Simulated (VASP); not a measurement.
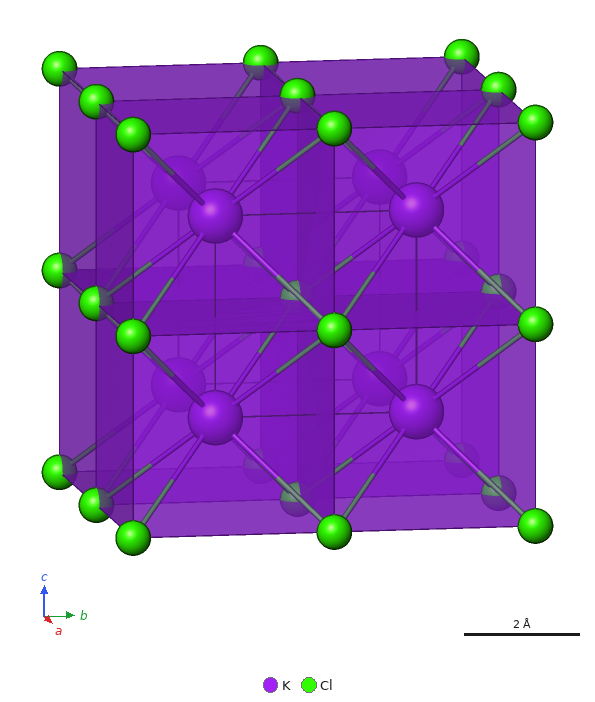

**Figure 1.** The input geometry (polyhedral view of the cell of the calculation, seen slightly off an axis; polyhedra are completed across the faces of the cell).

# KCl: Born-charge calculation (part 1 of 2)

System: KCl (Pm-3m, 2 atoms in the cell).
Method: Kohn-Sham DFT of a periodic cell, LDA, VASP PAW LDA potentials, recommended, no spin polarisation (VASP 6.6.1).

The structure derives from an entry of the Crystallography Open Database.

**OSZICAR**
```
N       E                     dE             d eps       ncg     rms          rms(c)
DAV:   1     0.642211857646E+02    0.64221E+02   -0.50906E+03   868   0.710E+02
DAV:   2    -0.493646936987E+01   -0.69158E+02   -0.66602E+02  1144   0.220E+02
DAV:   3    -0.752241740447E+01   -0.25859E+01   -0.25780E+01  1100   0.387E+01
DAV:   4    -0.758908281787E+01   -0.66665E-01   -0.66596E-01  1216   0.650E+00
DAV:   5    -0.759122341708E+01   -0.21406E-02   -0.21405E-02  1148   0.874E-01    0.497E+00
DAV:   6    -0.736617243337E+01    0.22505E+00   -0.38677E-01   948   0.413E+00    0.408E+00
DAV:   7    -0.733090697624E+01    0.35265E-01   -0.11159E-01  1056   0.237E+00    0.206E+00
DAV:   8    -0.732819789120E+01    0.27091E-02   -0.15830E-02  1112   0.111E+00    0.165E-01
DAV:   9    -0.732812648331E+01    0.71408E-04   -0.77396E-04  1108   0.183E-01    0.655E-02
DAV:  10    -0.732814576486E+01   -0.19282E-04   -0.72418E-05  1100   0.890E-02    0.115E-02
[... 197 further cycles ...]
RMM:  14    -0.190130156882E+00    0.86416E-09    0.23393E-07  3648   0.148E-04    0.715E-07
RMM:  15    -0.190130161392E+00   -0.45102E-08    0.26071E-07  3459   0.146E-04    0.563E-07
RMM:  16    -0.190130161310E+00    0.82288E-10    0.26226E-07  3152   0.145E-04    0.469E-07
RMM:  17    -0.190130161197E+00    0.11283E-09    0.24608E-07  2919   0.145E-04    0.480E-07
RMM:  18    -0.190130161773E+00   -0.57583E-09    0.25033E-07  2801   0.145E-04    0.661E-07
RMM:  19    -0.190130160986E+00    0.78644E-09    0.25926E-07  2738   0.145E-04    0.465E-07
RMM:  20    -0.190130160157E+00    0.82903E-09    0.25794E-07  2745   0.145E-04    0.240E-07
RMM:  21    -0.190130159805E+00    0.35229E-09    0.24738E-07  2695   0.145E-04    0.124E-07
RMM:  22    -0.190130159910E+00   -0.10550E-09    0.26561E-07  2673   0.145E-04    0.202E-07
RMM:  23    -0.190130159766E+00    0.14429E-09    0.25125E-07  2676   0.145E-04    0.826E-08
 Linear response finished
```

**Parts of OUTCAR**
```
EDIFF = 1E-8
   ENCUT = 250
   GGA = CA
   IBRION = 8
   ISIF = 2
   ISMEAR = 0
   LASPH = T
   LEPSILON = T
   LREAL = F
   NELM = 100
   NSW = 1
   PREC = Accurate

 ion  position               nearest neighbor table
   1  0.000  0.000  0.000-   2 3.10   2 3.10   2 3.10   2 3.10   2 3.10   2 3.10   2 3.10   2 3.10

   2  0.500  0.500  0.500-   1 3.10   1 3.10   1 3.10   1 3.10   1 3.10   1 3.10   1 3.10   1 3.10

  LATTYP: Found a simple cubic cell.
 ALAT       =     3.5755220185

  Lattice vectors:

 A1 = (   3.5755220185,   0.0000000000,   0.0000000000)
 A2 = (   0.0000000000,   3.5755220185,   0.0000000000)
 A3 = (   0.0000000000,   0.0000000000,   3.5755220185)

Analysis of symmetry for initial positions (statically):
=====================================================================
 Subroutine PRICEL returns:
 Original cell was already a primitive cell.

 Routine SETGRP: Setting up the symmetry group for a
 simple cubic supercell.

 Subroutine GETGRP returns: Found 48 space group operations
 (whereof 48 operations were pure point group operations)
 out of a pool of 48 trial point group operations.

The static configuration has the point symmetry O_h .

Analysis of symmetry for dynamics (positions and initial velocities):
=====================================================================
 Subroutine PRICEL returns:
 Original cell was already a primitive cell.

 Routine SETGRP: Setting up the symmetry group for a
 simple cubic supercell.

 Subroutine GETGRP returns: Found 48 space group operations
 (whereof 48 operations were pure point group operations)
 out of a pool of 48 trial point group operations.

The dynamic configuration has the point symmetry O_h .

 Subroutine INISYM returns: Found 48 space group operations
 (whereof 48 operations are pure point group operations),
 and found     1 'primitive' translations

----------------------------------------------------------------------------------------

                                     Primitive cell

  volume of cell :      45.7108

  direct lattice vectors                    reciprocal lattice vectors
     3.575522019  0.000000000  0.000000000     0.279679441  0.000000000  0.000000000
     0.000000000  3.575522019  0.000000000     0.000000000  0.279679441  0.000000000
     0.000000000  0.000000000  3.575522019     0.000000000  0.000000000  0.279679441

  length of vectors
     3.575522019  3.575522019  3.575522019     0.279679441  0.279679441  0.279679441

  position of ions in fractional coordinates (direct lattice)
     0.000000000  0.000000000  0.000000000
     0.500000000  0.500000000  0.500000000

  ion indices of the primitive-cell ions
   primitive index   ion index
                 1           1
                 2           2

----------------------------------------------------------------------------------------

 KPOINTS: k-points

Automatic generation of k-mesh.
 Grid dimensions read from file:
 generate k-points for:    8    8    8

 Generating k-lattice:

  Cartesian coordinates                     Fractional coordinates (reciprocal lattice)
     0.034959930  0.000000000  0.000000000     0.125000000  0.000000000  0.000000000
     0.000000000  0.034959930  0.000000000     0.000000000  0.125000000  0.000000000
     0.000000000  0.000000000  0.034959930     0.000000000  0.000000000  0.125000000

  Length of vectors
     0.034959930  0.034959930  0.034959930

  Shift w.r.t. Gamma in fractional coordinates (k-lattice)
     0.000000000  0.000000000  0.000000000

 Subroutine IBZKPT returns following result:
 ===========================================

 Found     35 irreducible k-points:

 Following reciprocal coordinates:
            Coordinates               Weight
  0.000000  0.000000  0.000000      1.000000
  0.125000  0.000000  0.000000      6.000000
  0.250000  0.000000  0.000000      6.000000
  0.375000  0.000000  0.000000      6.000000
  0.500000  0.000000  0.000000      3.000000
  0.125000  0.125000  0.000000     12.000000
  0.250000  0.125000  0.000000     24.000000
  0.375000  0.125000  0.000000     24.000000
  0.500000  0.125000  0.000000     12.000000
  0.250000  0.250000  0.000000     12.000000
  0.375000  0.250000  0.000000     24.000000
  0.500000  0.250000  0.000000     12.000000
  0.375000  0.375000  0.000000     12.000000
  0.500000  0.375000  0.000000     12.000000
  0.500000  0.500000  0.000000      3.000000
  0.125000  0.125000  0.125000      8.000000
  0.250000  0.125000  0.125000     24.000000
  0.375000  0.125000  0.125000     24.000000
  0.500000  0.125000  0.125000     12.000000
  0.250000  0.250000  0.125000     24.000000
  0.375000  0.250000  0.125000     48.000000
  0.500000  0.250000  0.125000     24.000000
  0.375000  0.375000  0.125000     24.000000
  0.500000  0.375000  0.125000     24.000000
 [... further k-points ...]
   k-points           NKPTS =     35   k-points in BZ     NKDIM =     35   number of bands    NBANDS=     12
   number of dos      NEDOS =    301   number of ions     NIONS =      2
   total plane-waves  NPLWV =   5832
   dimension x,y,z NGX =    18 NGY =   18 NGZ =   18
   dimension x,y,z NGXF=    36 NGYF=   36 NGZF=   36
   ions per type =               1   1
   NGX,Y,Z   is equivalent  to a cutoff of   8.37,  8.37,  8.37 a.u.
   NGXF,Y,Z  is equivalent  to a cutoff of  16.74, 16.74, 16.74 a.u.
 SYSTEM =  unknown system
   PREC   = accura    normal or accurate (medium, high low for compatibility)
   ISTART =      0    job   : 0-new  1-cont  2-samecut
   ICHARG =      2    charge: 1-file 2-atom 10-const
   ISPIN  =      1    spin polarized calculation?
   LNONCOLLINEAR =      F non collinear calculations
   LSORBIT =      F    spin-orbit coupling
   LASPH  =      T    aspherical Exc in radial PAW
   ENCUT  =  250.0 eV  18.37 Ry    4.29 a.u.   4.61  4.61  4.61*2*pi/ulx,y,z
   NELM   =    100;   NELMIN=  2; NELMDL= -5     # of ELM steps
   EDIFF  = 0.1E-07   stopping-criterion for ELM
   LREAL  =      F    real-space projection
   EDIFFG = 0.1E-06   stopping-criterion for IOM
   NSW    =      1    number of steps for IOM
   IBRION =      8    ionic relax: 0-MD 1-quasi-New 2-CG
   NFREE  =      0    steps in history (QN), initial steepest desc. (CG)
   ISIF   =      2    stress and relaxation
   ISYM   =      2    0-nonsym 1-usesym 2-fastsym
   POTIM  = 0.5000    time-step for ionic-motion
   TEBEG  =    0.0;   TEEND  =   0.0 temperature during run
   PSTRESS=    0.0 pullay stress
   NELECT =      16.0000    total number of electrons
   NUPDOWN=      -1.0000    fix difference up-down
   EMIN   =  10.00;   EMAX   =-10.00  energy-range for DOS
   EFERMI =   0.00;   METHOD = LEGACY
   ISMEAR =     0;   SIGMA  =   0.02  broadening in eV -4-tet -1-fermi 0-gaus
   EFERMI_NEDOS =   21; number of points for ismear=-14 and -15
   IALGO  =     38    algorithm
   IMIX   =      4    mixing-type and parameters
     AMIX     =   0.40;   BMIX     =  1.00
     AMIX_MAG =   1.60;   BMIX_MAG =  1.00
  volume/ion in A,a.u.               =      22.86       154.24
  Fermi-wavevector in a.u.,A,eV,Ry     =   1.153742  2.180256 18.110995  1.331121
  Thomas-Fermi vector in A             =   2.290384
   LORBIT       =      0    0 simple, 1 ext, 2 COOP (PROOUT), +10 PAW based schemes
   GGA     = CA    functional components
   LHFCALC =     F    Hartree Fock is set to
   AEXX    =    0.0000 exact exchange contribution
   IVDW    =     0    specifies the selected vdW correction
   LEPSILON=     T    determine dielectric tensor
   LRPA    =     F    only Hartree local field effects (RPA)
 non-spin polarized calculation
 Gauss-broadening in eV      SIGMA  =   0.02
  energy-cutoff  :      250.00
  volume of cell :       45.71
 maximum number of plane-waves:       437
   NGX =  9   NGY =  9   NGZ =  9

--------------------------------------- Ionic step        1  -------------------------------------------

 number of electron      16.0000044 magnetization

 E-fermi :   0.3165     XC(G=0):  -9.5757     alpha+bet : -9.4812

 val. band max:        0.1654661643   @ k =   0.5000   0.5000   0.0000
 cond. band min:       5.5677049395   @ k =   0.0000   0.0000   0.0000
 fundamental gap:      5.4022387752
 Fermi energy:         0.3164621891

 k-point     1 :       0.0000    0.0000    0.0000
  band No.  band energies     occupation
      1     -27.2555      2.00000
      2     -12.8153      2.00000
      3     -10.8121      2.00000
      4     -10.8121      2.00000
      5     -10.8121      2.00000
      6      -0.0885      2.00000
      7      -0.0885      2.00000
      8      -0.0885      2.00000
      9       5.5677      0.00000
     10       6.0966      0.00000
     11       6.0966      0.00000
     12      11.1857      0.00000

 k-point     2 :       0.1250    0.0000    0.0000
  band No.  band energies     occupation
      1     -27.2476      2.00000
      2     -12.8549      2.00000
      3     -10.8015      2.00000
      4     -10.8015      2.00000
      5     -10.7862      2.00000
      6      -0.5173      2.00000
      7      -0.0967      2.00000
      8      -0.0967      2.00000
      9       5.9965      0.00000
     10       6.2554      0.00000
     11       6.5909      0.00000
     12      11.1218      0.00000

 k-point     3 :       0.2500    0.0000    0.0000
  band No.  band energies     occupation
      1     -27.2293      2.00000
      2     -12.9553      2.00000
      3     -10.7761      2.00000
      4     -10.7761      2.00000
      5     -10.7111      2.00000
      6      -1.3720      2.00000
      7      -0.1349      2.00000
      8      -0.1349      2.00000
      9       6.6969      0.00000
     10       6.9214      0.00000
     11       7.7939      0.00000
     12      11.0397      0.00000

 k-point     4 :       0.3750    0.0000    0.0000
  band No.  band energies     occupation
      1     -27.2107      2.00000
      2     -13.0601      2.00000
      3     -10.7502      2.00000
      4     -10.7502      2.00000
      5     -10.6191      2.00000
      6      -2.0711      2.00000
      7      -0.1702      2.00000
      8      -0.1702      2.00000
      9       7.3465      0.00000
     10       8.0204      0.00000
     11       8.9206      0.00000
     12      10.7977      0.00000

 k-point     5 :       0.5000    0.0000    0.0000
  band No.  band energies     occupation
      1     -27.2028      2.00000
      2     -13.1045      2.00000
      3     -10.7394      2.00000
      4     -10.7394      2.00000
      5     -10.5759      2.00000
      6      -2.3309      2.00000
      7      -0.1857      2.00000
      8      -0.1857      2.00000
      9       7.7825      0.00000
     10       8.6372      0.00000
     11       9.3209      0.00000
     12      10.0858      0.00000

 [... the levels of 18 k-points are left out ...]

 k-point    24 :       0.5000    0.3750    0.1250
  band No.  band energies     occupation
      1     -27.1574      2.00000
      2     -12.4803      2.00000
      3     -11.1857      2.00000
      4     -11.1212      2.00000
      5     -10.7668      2.00000
      6      -1.5754      2.00000
      7      -1.3123      2.00000
      8      -0.2238      2.00000
      9       6.6921      0.00000
     10       8.0437      0.00000
     11       9.0922      0.00000
     12       9.2802      0.00000

 [... further k-points ...]
```

Cost: the VASP run behind this (2 atoms in its input) needed 61 s of wall time on one MPI rank of Intel Xeon 6975P-C (Granite Rapids). Command: `mpirun -np 1 vasp_std > vasp.out`. The host was shared, so the time is rough.
